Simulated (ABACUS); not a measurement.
# Geometry relaxation of NdN (part 1 of 2)

NdN (Fm-3m, 2 atoms in the cell), computed with Kohn-Sham DFT of a periodic cell, PBE, PseudoDojo NC SR 0.4.1 PBE standard, lanthanides 3+ (f in core), no spin polarisation (ABACUS 3.10.1).

The structure derives from an entry of the Crystallography Open Database. It belongs to a series of runs on one base structure; here: strain_along_c = 0.

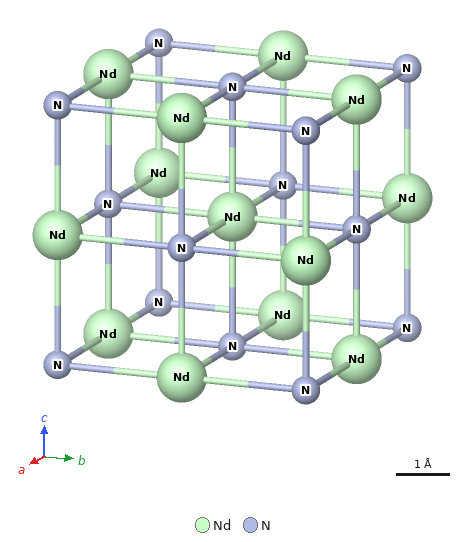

Fig. 1: The input geometry (ball-and-stick view of the cell 4 times as large as that of the calculation, set on its symmetry axes, seen slightly off an axis). An atom can appear more than once, as a periodic image. Near neighbours in the periodic cell (some may lie outside the picture): Nd has 6 N at 2.57 Å; N has 6 Nd at 2.57 Å.

**Input file**
```
INPUT_PARAMETERS
suffix              NdN
calculation         relax
basis_type          pw
pseudo_dir          ./
symmetry            1
dft_functional      pbe
ecutwfc             84
pseudo_rcut         10
nspin               1
nbands              12
ks_solver           dav
smearing_method     fd
smearing_sigma      0.00367493
scf_thr             1e-08
scf_nmax            100
mixing_type         broyden
mixing_beta         0.7
cal_force           1
cal_stress          1
relax_nmax          60
force_thr_ev        0.01
relax_method        cg
out_stru            1
kpar                4
```

**File STRU**
```
ATOMIC_SPECIES
Nd 144.2420 Nd.upf
N 14.0070 N.upf

LATTICE_CONSTANT
1.8897261246

LATTICE_VECTORS
0.0000000000 2.5660000000 2.5660000000
2.5660000000 0.0000000000 2.5660000000
2.5660000000 2.5660000000 0.0000000000

ATOMIC_POSITIONS
Direct

Nd
0.0
1
0.5000000000 0.5000000000 0.5000000000 1 1 1

N
0.0
1
0.0000000000 0.0000000000 0.0000000000 1 1 1
```

**File KPT**
```
K_POINTS
0
Gamma
6 6 6 0 0 0
```

Machine: 4 threads of AMD EPYC (Zen 3), 192 GiB of memory available, shared host.

Launched with:
```bash
OMP_NUM_THREADS=1 mpirun -np 4 abacus > log
```

**Output**
```
ABACUS v3.10.1

               Atomic-orbital Based Ab-initio Computation at UStc

 ------------------------------------------------------------------------------------

 READING GENERAL INFORMATION
                           global_out_dir = OUT.NdN/
                           global_in_card = INPUT
                               pseudo_dir = ./
                              orbital_dir =
                                    DSIZE = 4
                                    GSIZE = 1

 READING UNITCELL INFORMATION
                                    ntype = 2
                  lattice constant (Bohr) = 1.88973
              lattice constant (Angstrom) = 1

 READING ATOM TYPE 1
                               atom label = Nd
                      L=0, number of zeta = 1
                      L=1, number of zeta = 1
                      L=2, number of zeta = 1
             number of atom for this type = 1

 READING ATOM TYPE 2
                               atom label = N
                      L=0, number of zeta = 1
                      L=1, number of zeta = 1
                      L=2, number of zeta = 1
             number of atom for this type = 1

                        TOTAL ATOM NUMBER = 2
DIRECT COORDINATES
    atom                   x                   y                   z     mag                  vx                  vy                  vz
taud_Nd1            0.5000000000        0.5000000000        0.5000000000  0.0000        0.0000000000        0.0000000000        0.0000000000
taud_N1            0.0000000000        0.0000000000        0.0000000000  0.0000        0.0000000000        0.0000000000        0.0000000000

                          Volume (Bohr^3) = 228.032
                             Volume (A^3) = 33.7909

 Lattice vectors: (Cartesian coordinate: in unit of a_0)
                   +0              +2.566              +2.566
               +2.566                  +0              +2.566
               +2.566              +2.566                  +0
 Reciprocal vectors: (Cartesian coordinate: in unit of 2 pi/a_0)
            -0.194856           +0.194856           +0.194856
            +0.194856           -0.194856           +0.194856
            +0.194856           +0.194856           -0.194856
 The esolver type has been set to : ksdft_pw

                PAO radial cut off (Bohr) = 10

 Read in pseudopotential file is Nd.upf
                     pseudopotential type = NC
          exchange-correlation functional = PBE
                 nonlocal core correction = 1
                        valence electrons = 11
                                     lmax = 3
                           number of zeta = 4
                     number of projectors = 7
                           L of projector = 0
                           L of projector = 0
                           L of projector = 1
                           L of projector = 1
                           L of projector = 2
                           L of projector = 2
                           L of projector = 3
                PAO radial cut off (Bohr) = 10

 Read in pseudopotential file is N.upf
                     pseudopotential type = NC
          exchange-correlation functional = PBE
                 nonlocal core correction = 1
                        valence electrons = 5
                                     lmax = 1
                           number of zeta = 2
                     number of projectors = 4
                           L of projector = 0
                           L of projector = 0
                           L of projector = 1
                           L of projector = 1
     initial pseudo atomic orbital number = 14

 SETUP THE ELECTRONS NUMBER
            electron number of element Nd = 11
      total electron number of element Nd = 11
             electron number of element N = 5
       total electron number of element N = 5
            AUTOSET number of electrons:  = 16
                           occupied bands = 8
                                   NBANDS = 12
                                   NLOCAL = 18

%%%%%%%%%%%%%%%%%%%%%%%%%%%%%%%%%%%%%%%%%%%%%%%%%%%%%%%%%%%%%%%%%%%%%%%%%%%%%%%%%%%%%%%%%%%%%%%%%%%%%%%%%%
 Warning: the number of valence electrons in pseudopotential > 6 for Nd: [Xe] 4f4 6s2
 Pseudopotentials with additional electrons can yield (more) accurate outcomes, but may be less efficient.
 If you're confident that your chosen pseudopotential is appropriate, you can safely ignore this warning.
%%%%%%%%%%%%%%%%%%%%%%%%%%%%%%%%%%%%%%%%%%%%%%%%%%%%%%%%%%%%%%%%%%%%%%%%%%%%%%%%%%%%%%%%%%%%%%%%%%%%%%%%%%

 SETUP THE PLANE WAVE BASIS
 energy cutoff for charge/potential (unit:Ry) = 336
            fft grid for charge/potential = [ 45, 45, 45 ]
                        fft grid division = [ 1, 1, 1 ]
        big fft grid for charge/potential = [ 45, 45, 45 ]
                                     nbxx = 91125
                                     nrxx = 91125

 SETUP PLANE WAVES FOR CHARGE/POTENTIAL
                    number of plane waves = 23589
                         number of sticks = 1075

 PARALLEL PW FOR CHARGE/POTENTIAL
     PROC   COLUMNS(POT)             PW
        1           1075          23589
 --------------- sum -------------------
        1           1075          23589
                            number of |g| = 269
                                  max |g| = 30.375
                                  min |g| = 0

----------- Double Check Mixing Parameters Begin ------------
mixing_type: broyden
mixing_beta: 0.7
mixing_gg0: 1
mixing_gg0_min: 0.1
mixing_ndim: 8
----------- Double Check Mixing Parameters End ------------

 LATTICE VECTORS: (CARTESIAN COORDINATE: IN UNIT OF A0)
                   +0              +2.566              +2.566
               +2.566                  +0              +2.566
               +2.566              +2.566                  +0
                       right hand lattice = 1
                                   NORM_A = 3.62887
                                   NORM_B = 3.62887
                                   NORM_C = 3.62887
                           ALPHA (DEGREE) = 60
                           BETA  (DEGREE) = 60
                           GAMMA (DEGREE) = 60

 The lattice vectors have been changed (STRU_SIMPLE.cif)

(for optimal symmetric configuration:)
                             BRAVAIS TYPE = 3
                     BRAVAIS LATTICE NAME = 03. Cubic F (face-centered)
                                    ibrav = 3
                                    IBRAV = 3
                                  BRAVAIS = FACE CENTERED CUBIC
                       LATTICE CONSTANT A = 5.132
Original cell was already a primitive cell.
                        ROTATION MATRICES = 48
              PURE POINT GROUP OPERATIONS = 48
                   SPACE GROUP OPERATIONS = 48
                              POINT GROUP = O_h
               POINT GROUP IN SPACE GROUP = O_h

 SETUP K-POINTS
                                    nspin = 1
                   Input type of k points = Monkhorst-Pack(Gamma)
                                   nkstot = 216
                       right hand lattice = 1
(for reciprocal lattice: )
                             BRAVAIS TYPE = 2
                     BRAVAIS LATTICE NAME = 02. Cubic I (body-centered)
                                    ibrav = 2
                       right hand lattice = 1
(for k-lattice: )
                             BRAVAIS TYPE = 2
                     BRAVAIS LATTICE NAME = 02. Cubic I (body-centered)
                                    ibrav = 2
                       right hand lattice = 1
                        ROTATION MATRICES = 48
                               nkstot_ibz = 16
K-POINTS REDUCTION ACCORDING TO SYMMETRY
     IBZ    DIRECT_X    DIRECT_Y    DIRECT_Z  WEIGHT  ibz2bz
       1  0.00000000  0.00000000  0.00000000  0.0046       0
       2  0.16666667  0.16666667  0.16666667  0.0370       1
       3  0.33333333  0.33333333  0.33333333  0.0370       2
       4  0.50000000  0.50000000  0.50000000  0.0185       3
       5  0.16666667  0.16666667  0.00000000  0.0278       7
       6  0.33333333  0.33333333  0.16666667  0.1111       8
       7  0.50000000  0.50000000  0.33333333  0.1111       9
       8  0.50000000  0.33333333  0.33333333  0.1111      10
       9  0.33333333  0.16666667  0.16666667  0.0556      11
      10  0.33333333  0.33333333  0.00000000  0.0278      14
      11  0.50000000  0.50000000  0.16666667  0.1111      15
      12 -0.33333333  0.33333333  0.33333333  0.0556      16
      13  0.50000000  0.50000000  0.00000000  0.0139      21
      14  0.50000000  0.33333333  0.16666667  0.1111      51
      15  0.50000000  0.33333333 -0.33333333  0.1111      52
      16  0.50000000  0.33333333 -0.16666667  0.0556      58

                               nkstot now = 16
[... K-POINTS DIRECT COORDINATES: 16 rows ...]

           k-point number in this process = 4
       minimum distributed K point number = 4
[... stars of the k points ...]

[... K-POINTS CARTESIAN COORDINATES: 4 rows ...]

[... K-POINTS DIRECT COORDINATES: 4 rows ...]

 SETUP PLANE WAVES FOR WAVE FUNCTIONS
     energy cutoff for wavefunc (unit:Ry) = 84
              fft grid for wave functions = [ 45, 45, 45 ]
                    number of plane waves = 3527
                         number of sticks = 313

 PARALLEL PW FOR WAVE FUNCTIONS
     PROC   COLUMNS(POT)             PW
        1            313           3527
 --------------- sum -------------------
        1            313           3527

 SETUP NONLOCAL PSEUDOPOTENTIALS IN PLANE WAVE BASIS
 Nd non-local projectors:
 projector 1 L=0
 projector 2 L=0
 projector 3 L=1
 projector 4 L=1
 projector 5 L=2
 projector 6 L=2
 projector 7 L=3
 N non-local projectors:
 projector 1 L=0
 projector 2 L=0
 projector 3 L=1
 projector 4 L=1
      TOTAL NUMBER OF NONLOCAL PROJECTORS = 33

 Init Non-Local PseudoPotential table :
 Init Non-Local-Pseudopotential done.

                                     npwx = 2975

 Make real space PAO into reciprocal space.
       max mesh points in Pseudopotential = 1001
     dq(describe PAO in reciprocal space) = 0.01
                                    max q = 1104

 number of pseudo atomic orbitals for Nd is 4
WARNING: norm of atomic wavefunction # 3 of atomic type Nd is 0.999619, renormalized
WARNING: norm of atomic wavefunction # 4 of atomic type Nd is 0.998596, renormalized

 number of pseudo atomic orbitals for N is 2
WARNING: norm of atomic wavefunction # 2 of atomic type N is 0.999999, renormalized

 -------------------------------------------
 STEP OF RELAXATION : 1
 -------------------------------------------
                                 init_chg = atomic

 PW ALGORITHM --------------- ION=   1  ELEC=   1--------------------------------

 Density error is 0.785976152994
                          Error Threshold = 0.01
----------------------------------------------------------
     Energy           Rydberg                 eV
----------------------------------------------------------
 E_KohnSham     -97.0132096743       -1319.9324328386
 E_Harris       -95.5452674902       -1299.9600548005
 E_Fermi        0.8942635598         12.1670799270
----------------------------------------------------------

 PW ALGORITHM --------------- ION=   1  ELEC=   2--------------------------------

 Density error is 1.76588338676
                          Error Threshold = 0.00491235095621
----------------------------------------------------------
     Energy           Rydberg                 eV
```
